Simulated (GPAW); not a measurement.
Two runs on NaHF2 (R-3m).

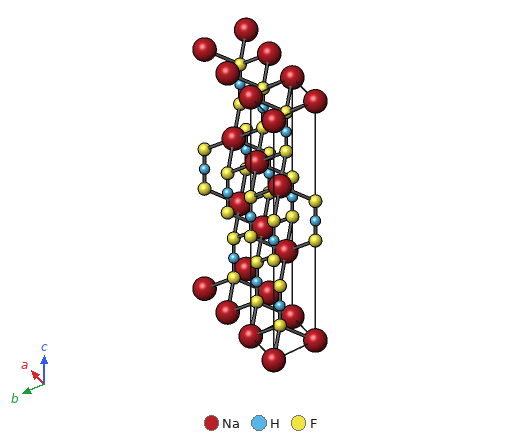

The structure (sodium red, hydrogen blue, fluorine yellow). Bonds to atoms that aren't drawn are left out. 3×1×1 conventional cells are drawn. Some periodic images of atoms are drawn too.

It takes space group R-3m (No. 166, trigonal). The conventional cell has a = 3.474 Å, b = 3.474 Å, c = 13.750 Å, α = 90.00°, β = 90.00°, γ = 120.00°. Na has 6 F at 2.32 Å nearest. Nearest to H lie 2 F at 1.13 Å. Nearest to F lie 1 H at 1.13 Å and 3 Na at 2.32 Å. Farther neighbours and most contacts between anions are not listed.

```
Na H F
1.0
     1.73700    1.00286    4.58333
    -1.73700    1.00286    4.58333
     0.00000   -2.00571    4.58333
Na H F
1 1 2
Direct
  0.00000 0.00000 0.00000
  0.50000 0.50000 0.50000
  0.41760 0.41760 0.41760
  0.58240 0.58240 0.58240
```

The cell and positions come from the Crystallography Open Database and are kept as given unless a step says otherwise.

The first (GPAW, G0W0 on LDA, PAW, 4×4×4 mesh, 108 bands, screening to 100 eV, Godby-Needs plasmon pole) moved the gap on the mesh from 6.60 eV to 11.14 eV.

What gap does the second give (GPAW, G0W0 with rALDA vertex on LDA, PAW, 4×4×4 mesh, 50 bands, screening to 60 eV, Godby-Needs plasmon pole)?

11.55 eV, that is +0.41 eV from the first. 

These stock PAW sets were not made for GW.

In the G0W0 with rALDA vertex run levels were corrected at 2 k points alone, so a gap called «on the mesh» is the least over those, and an edge elsewhere would be missed.

Measured cost of this study's runs, whether or not they are used above (GPAW, LDA, NaHF2, 4 atoms, k-mesh 4×4×4, cutoff 600 eV), all on 4 MPI ranks of Arm Neoverse V2, shared host:

| run | bands | screening cutoff | frequencies | wall time |
| --- | --- | --- | --- | --- |
| states at fixed density | 118 | – | – | 23 s |
| GW | 108 | 100 eV | plasmon pole | 3.5 min |
| GW | 50 | 60 eV | plasmon pole | 62 s |

Each time is that of one step. Some steps read the files of earlier runs, which need not all be listed here.

[Paths, hosts, dates, memory and timing lines, banners, echoed tables and standing remarks are left out of the program output.]

[Logs are printed without paths, hosts, clocks, repeated set-up lines and the standing remarks that a program may print on its own settings, such as how far it seeks lower states.]

[Runs of the session that timed out or met a known fault of the program may be left out.]

[Hosts, paths, dates, database ids (printed as entryN), source tags and the programs' standing remarks are cut or masked in the printed files.]
